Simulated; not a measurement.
# CH₆BNS: one molecule under many settings, part 2 of 2

Gaussian basis; the settings change from run to run. Earlier steps stand in the parts before.

## 6. RPBE/cc-pVTZ

This run has finite nuclei, a point charge of 1.00 e beside it, D3(BJ) with three-body dispersion.

Input file in.yaml:

```yaml
crystal:
  periodic: [false, false, false]
  atoms:
    - {symbol: C, position_ang: [-1.419795, 0.603243, -0.178227]}
    - {symbol: N, position_ang: [-0.345961, -0.358312, -0.260453]}
    - {symbol: B, position_ang: [0.946050, -0.176293, 0.215673]}
    - {symbol: S, position_ang: [2.178222, -1.501657, 0.025410]}
    - {symbol: H, position_ang: [-1.782489, 0.888862, -1.170669]}
    - {symbol: H, position_ang: [-2.266936, 0.213798, 0.395113]}
    - {symbol: H, position_ang: [-1.056467, 1.501080, 0.321265]}
    - {symbol: H, position_ang: [-0.601167, -1.223679, -0.711127]}
    - {symbol: H, position_ang: [1.244805, 0.850191, 0.748873]}
    - {symbol: H, position_ang: [3.186738, -0.848432, 0.617042]}
basis:
  gaussian: {orbitals: cc-pVTZ, nuclear_model: gaussian, point_charges: [{charge: 1.00, position_ang: [7.285, -0.036, -0.323]}]}
hamiltonian: {xc: {name: RPBE}, dispersion: d3bjatm}
output: {forces: true}
```

On the command line:

```sh
$ dft run in.yaml --threads 2 --pin off --events-out ev --progress --plain --max-ram 4352MiB
```

Output (excerpt; [...] marks lines left out):

```text
Functional definition: RPBE
  name "RPBE"
  cite "Hammer, Hansen & Nørskov, Phys. Rev. B 59, 7413 (1999) doi:10.1103/PhysRevB.59.7413"
  cite "Perdew, Burke & Ernzerhof, Phys. Rev. Lett. 77, 3865 (1996) doi:10.1103/PhysRevLett.77.3865"
[...]
1179 factors; their error is unknown
[...]
mean field -14139.19592277 eV, -519.6058662706 hartree, gradient 5.3e-5 eV, S^2 0.000000; 0 other end points of the search recorded, 0 dependent functions left out
[...]
reference -14139.19596155 eV, -519.6058676956 hartree; 20, 20 occupied and 188, 188 virtual orbitals, 1179 factors
Total energy: -14140.17188037 eV, -519.6417320509 hartree
Atom 0 at    -1.419795     0.603243    -0.178227 Å, force    -0.291260     0.280271     0.042651 eV/Å
Atom 1 at    -0.345961    -0.358312    -0.260453 Å, force     0.309698    -0.187911    -0.007085 eV/Å
Atom 2 at     0.946050    -0.176293     0.215673 Å, force    -0.100638     0.386060     0.125849 eV/Å
Atom 3 at     2.178222    -1.501657     0.025410 Å, force     0.104687    -0.549155    -0.280353 eV/Å
Atom 4 at    -1.782489     0.888862    -1.170669 Å, force    -0.068853     0.033398    -0.202470 eV/Å
Atom 5 at    -2.266936     0.213798     0.395113 Å, force    -0.156225    -0.093793     0.102641 eV/Å
Atom 6 at    -1.056467     1.501080     0.321265 Å, force     0.076330     0.172206     0.102541 eV/Å
Atom 7 at    -0.601167    -1.223679    -0.711127 Å, force    -0.110714    -0.302194    -0.151284 eV/Å
Atom 8 at     1.244805     0.850191     0.748873 Å, force     0.071683     0.068738     0.046278 eV/Å
Atom 9 at     3.186738    -0.848432     0.617042 Å, force     0.197534     0.207938     0.236704 eV/Å
Dipole moment:    -0.606142     0.152741    -0.059516 e Å
```

Run time: 3.4 s. Hardware: 2 threads of Arm Neoverse V1, shared host.

Largest force 0.625 eV/Å, dipole 3.02 D.

## 7. PBE/pcseg-2

Set apart from the defaults: charge +1, multiplicity 2, restricted open-shell orbitals, atoms shaken by 0.08 Å, D4 dispersion, relativity set to none.

Input file in.yaml:

```yaml
crystal:
  periodic: [false, false, false]
  atoms:
    - {symbol: C, position_ang: [-1.434978, 0.596058, -0.150800]}
    - {symbol: N, position_ang: [-0.411158, -0.521558, -0.199110]}
    - {symbol: B, position_ang: [0.807100, -0.116301, 0.180529]}
    - {symbol: S, position_ang: [2.183217, -1.628456, 0.023225]}
    - {symbol: H, position_ang: [-1.762123, 0.787864, -1.095213]}
    - {symbol: H, position_ang: [-2.273693, 0.266375, 0.550240]}
    - {symbol: H, position_ang: [-1.119127, 1.479126, 0.347998]}
    - {symbol: H, position_ang: [-0.616250, -1.215718, -0.639239]}
    - {symbol: H, position_ang: [1.230619, 0.978608, 0.772967]}
    - {symbol: H, position_ang: [3.344845, -0.854561, 0.636761]}
basis:
  gaussian: {orbitals: pcseg-2}
total_charge: 1
magnetization: {spin_polarized: false, initial_magnetization: 1}
hamiltonian: {xc: {name: PBE}, dispersion: d4, pseudopotentials: {relativity: none}}
```

Launched as before.

Output:

```text
Functional definition: PBE
  name "PBE"
  cite "Perdew, Burke & Ernzerhof, Phys. Rev. Lett. 77, 3865 (1996) doi:10.1103/PhysRevLett.77.3865"
  parent pbe
  parameter kappa = 0.804
  parameter beta = 0.06672455060314922
  exchange = pbe_x(kappa = kappa, mu = beta*pi^2/3)
  correlation = pbe_c(beta = beta)
1052 factors; their error is unknown
mean field evaluation 1: about -14094.7597 eV, gradient 1.0e2 eV
mean field evaluation 2: about -13893.3105 eV, gradient 2.2e2 eV
mean field evaluation 4: about -14111.7386 eV, gradient 4.5e1 eV
mean field evaluation 8: about -14120.0769 eV, gradient 1.0e0 eV
mean field evaluation 16: about -14120.0155 eV, gradient 1.3e-2 eV
mean field evaluation 32: about -14118.9609 eV, gradient 2.3e0 eV
mean field -14120.01548885 eV, -518.9009983249 hartree, gradient 3.0e-5 eV, S^2 0.750000; 2 other end points of the search recorded, 0 dependent functions left out
reference -14120.01553535 eV, -518.9010000339 hartree; 20, 19 occupied and 188, 189 virtual orbitals, 1052 factors
Total energy: -14120.16241471 eV, -518.9063977507 hartree
```

Wall time 7.5 s (2 threads of Arm Neoverse V1, shared host); peak memory 0.35 GiB.

## 8. B2GP-PLYP/6-31G

This run has density fitting with cc-pVTZ-jkfit.

Input file in.yaml:

```yaml
crystal:
  periodic: [false, false, false]
  atoms:
    - {symbol: C, position_ang: [-1.419795, 0.603243, -0.178227]}
    - {symbol: N, position_ang: [-0.345961, -0.358312, -0.260453]}
    - {symbol: B, position_ang: [0.946050, -0.176293, 0.215673]}
    - {symbol: S, position_ang: [2.178222, -1.501657, 0.025410]}
    - {symbol: H, position_ang: [-1.782489, 0.888862, -1.170669]}
    - {symbol: H, position_ang: [-2.266936, 0.213798, 0.395113]}
    - {symbol: H, position_ang: [-1.056467, 1.501080, 0.321265]}
    - {symbol: H, position_ang: [-0.601167, -1.223679, -0.711127]}
    - {symbol: H, position_ang: [1.244805, 0.850191, 0.748873]}
    - {symbol: H, position_ang: [3.186738, -0.848432, 0.617042]}
basis:
  gaussian: {orbitals: 6-31G, fitting: {mean_field: cc-pVTZ-jkfit}}
hamiltonian: {xc: {name: B2GP-PLYP}}
output: {forces: true}
```

Launched as before.

Output (excerpt; [...] marks lines left out):

```text
Functional definition: B2GP-PLYP
  name "B2GP-PLYP"
  cite "Karton, Tarnopolsky, Lamère, Schatz & Martin, J. Phys. Chem. A 112, 12868 (2008) doi:10.1021/jp801805p"
  cite "Becke, Phys. Rev. A 38, 3098 (1988) doi:10.1103/PhysRevA.38.3098"
  cite "Lee, Yang & Parr, Phys. Rev. B 37, 785 (1988) doi:10.1103/PhysRevB.37.785"
[...]
538 factors; integrals over basis functions are off by at most 3.3e-3 eV
[...]
mean field -14119.86072803 eV, -518.8953109696 hartree, gradient 2.0e-6 eV, S^2 0.000000; 0 other end points of the search recorded, 0 dependent functions left out
8 core orbitals not correlated: weight in the atoms' cores, before any rotation towards them, 1.000 or more for the frozen orbitals, at most 0.000 for the correlated occupied ones
reference -14119.86083173 eV, -518.8953147805 hartree; 12, 12 occupied and 32, 32 virtual orbitals, 538 factors
[...]
Atom 0 at    -1.419795     0.603243    -0.178227 Å, force    -0.572017     0.549753     0.059881 eV/Å
Atom 1 at    -0.345961    -0.358312    -0.260453 Å, force     0.172561    -0.430392    -0.132121 eV/Å
Atom 2 at     0.946050    -0.176293     0.215673 Å, force    -0.443014     0.823866     0.217743 eV/Å
Atom 3 at     2.178222    -1.501657     0.025410 Å, force     0.221659    -0.882815    -0.311263 eV/Å
Atom 4 at    -1.782489     0.888862    -1.170669 Å, force    -0.011634     0.013695    -0.011047 eV/Å
Atom 5 at    -2.266936     0.213798     0.395113 Å, force    -0.018038     0.004815     0.010116 eV/Å
Atom 6 at    -1.056467     1.501080     0.321265 Å, force    -0.016874     0.026082     0.005958 eV/Å
Atom 7 at    -0.601167    -1.223679    -0.711127 Å, force    -0.013040    -0.167963    -0.076170 eV/Å
Atom 8 at     1.244805     0.850191     0.748873 Å, force    -0.000161    -0.140939    -0.060435 eV/Å
Atom 9 at     3.186738    -0.848432     0.617042 Å, force     0.680558     0.203897     0.297338 eV/Å
Dipole moment:    -0.397247     0.263002    -0.009341 e Å
```

Wall time 2.4 s (2 threads of Arm Neoverse V1, shared host).

Largest force 0.962 eV/Å, dipole 2.29 D.

## 9. CCSD(T)/6-31G

Set apart from the defaults: unrestricted orbitals.

Edit in.yaml of step 8 so:

```diff
@@ -14,4 +14,5 @@
 basis:
-  gaussian: {orbitals: 6-31G, fitting: {mean_field: cc-pVTZ-jkfit}}
-hamiltonian: {xc: {name: B2GP-PLYP}}
-output: {forces: true}
+  gaussian: {orbitals: 6-31G}
+magnetization: {spin_polarized: true, initial_magnetization: 0}
+hamiltonian: {xc: {name: HF}}
+correlation: {method: ccsd_t}
```

The command is unchanged.

Output (excerpt; [...] marks lines left out):

```text
Functional definition: HF
  name "HF"
  cite "Fock, Z. Phys. 61, 126 (1930) doi:10.1007/BF01340294"
  parent pbe
[...]
717 factors; integrals over basis functions are off by at most 2.6e-4 eV
[...]
mean field -14095.05935725 eV, -517.9838774045 hartree, gradient 1.6e-6 eV, S^2 0.000000; 1 other end points of the search recorded, 0 dependent functions left out
8 core orbitals not correlated: weight in the atoms' cores, before any rotation towards them, 1.000 or more for the frozen orbitals, at most 0.000 for the correlated occupied ones
reference -14095.05935725 eV, -517.9838774045 hartree; 12, 12 occupied and 32, 32 virtual orbitals, 717 factors
second order -8.36245615 eV of doubles, -0.00000000 eV of singles
cycle   1  -9.03263681 eV  change   -6.7e-1 eV  update   8.6e-2
[...]
cycle   9  -9.48279460 eV  change   -1.4e-5 eV  update   1.4e-5
perturbative correction -0.22277427 eV, -0.0081868035 hartree
Total energy: -14104.76492611 eV, -518.3405504816 hartree
```

Run time: 2 s. Hardware: 2 threads of Arm Neoverse V1, shared host.

⟨S²⟩ 0.000, T1 0.014.

## 10. PBE/cc-pVTZ

Options: coordinates scaled by 0.96, the search for lower states set to off.

Input file in.yaml:

```yaml
crystal:
  periodic: [false, false, false]
  atoms:
    - {symbol: C, position_ang: [-1.363003, 0.579113, -0.171098]}
    - {symbol: N, position_ang: [-0.332122, -0.343979, -0.250035]}
    - {symbol: B, position_ang: [0.908208, -0.169241, 0.207046]}
    - {symbol: S, position_ang: [2.091093, -1.441591, 0.024393]}
    - {symbol: H, position_ang: [-1.711189, 0.853308, -1.123842]}
    - {symbol: H, position_ang: [-2.176259, 0.205246, 0.379309]}
    - {symbol: H, position_ang: [-1.014208, 1.441037, 0.308414]}
    - {symbol: H, position_ang: [-0.577120, -1.174732, -0.682682]}
    - {symbol: H, position_ang: [1.195013, 0.816183, 0.718918]}
    - {symbol: H, position_ang: [3.059269, -0.814495, 0.592360]}
basis:
  gaussian: {orbitals: cc-pVTZ}
hamiltonian: {xc: {name: PBE}}
scf: {lower_state_search: off}
```

Same command.

Output (excerpt; [...] marks lines left out):

```text
Functional definition: PBE
  name "PBE"
  cite "Perdew, Burke & Ernzerhof, Phys. Rev. Lett. 77, 3865 (1996) doi:10.1103/PhysRevLett.77.3865"
  parent pbe
[...]
1179 factors; their error is unknown
[...]
mean field -14130.06556849 eV, -519.2703319395 hartree, gradient 3.0e-6 eV, S^2 0.000000; 0 other end points of the search recorded, 0 dependent functions left out
reference -14130.06560532 eV, -519.2703332932 hartree; 20, 20 occupied and 188, 188 virtual orbitals, 1179 factors
Total energy: -14130.06560532 eV, -519.2703332932 hartree
Checks for a lower state left out: stability, starts, cluster_reference, orbital_swaps, neighbouring_geometries, increment
```

Wall time 1.6 s (2 threads of Arm Neoverse V1, shared host).

## 11. The runs in one table

| level | charge | multiplicity | geometry | functions | energy (eV) | time |
| --- | --- | --- | --- | --- | --- | --- |
| B2PLYP/x2c-TZVPPall | 0 | 1 | shaken, point charge | 219 | -14164.216 | 44 s |
| B3LYP5/aug-cc-pVDZ | 0 | 3 | relaxed | 150 | -14130.178 | 57 s |
| revPBE0/pcseg-2 | 0 | 1 | relaxed, point charge | 208 | -14137.506 | 4.4 s |
| r2SCANh/cc-pVDZ | 1 | 2 | relaxed | 90 | -14126.744 | 4.9 s |
| RPBE/cc-pVTZ | 0 | 1 | relaxed, point charge | 208 | -14140.172 | 3.4 s |
| PBE/pcseg-2 | 1 | 2 | shaken | 208 | -14120.162 | 7.5 s |
| B2GP-PLYP/6-31G | 0 | 1 | relaxed | 52 | -14123.413 | 2.4 s |
| CCSD(T)/6-31G | 0 | 1 | relaxed | 52 | -14104.765 | 2 s |
| PBE/cc-pVTZ | 0 | 1 | scaled | 208 | -14130.066 | 1.6 s |

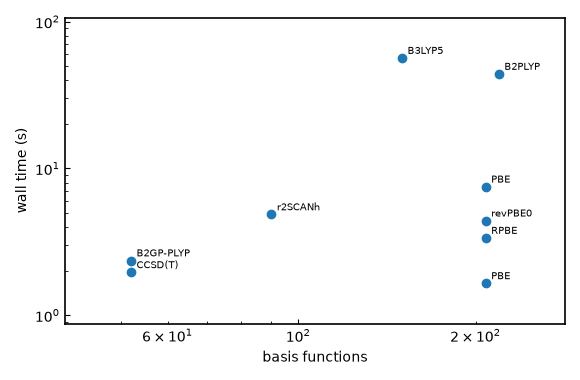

Wall time against the number of basis functions (shared host).

## 12. Outcome

The summary covers parts 1 to 2.

```
                                         quantity                     value
                                             runs                         9
                                         quickest        PBE/cc-pVTZ, 1.6 s
                                          slowest  B3LYP5/aug-cc-pVDZ, 57 s
spread of total energies, same state and geometry                   18.6 eV
```

**Reading.** B3LYP5/aug-cc-pVDZ took 34 times as long as PBE/cc-pVTZ. The jobs differ in tasks and options as well as level. Total energies at one charge and spin differ by 19 eV between levels, so only differences within one level mean anything. At the PBE0-D4/def2-TZVP geometry and in the same state, runs without warnings or point charges leave forces up to 0.96 eV/Å (B2GP-PLYP/6-31G).
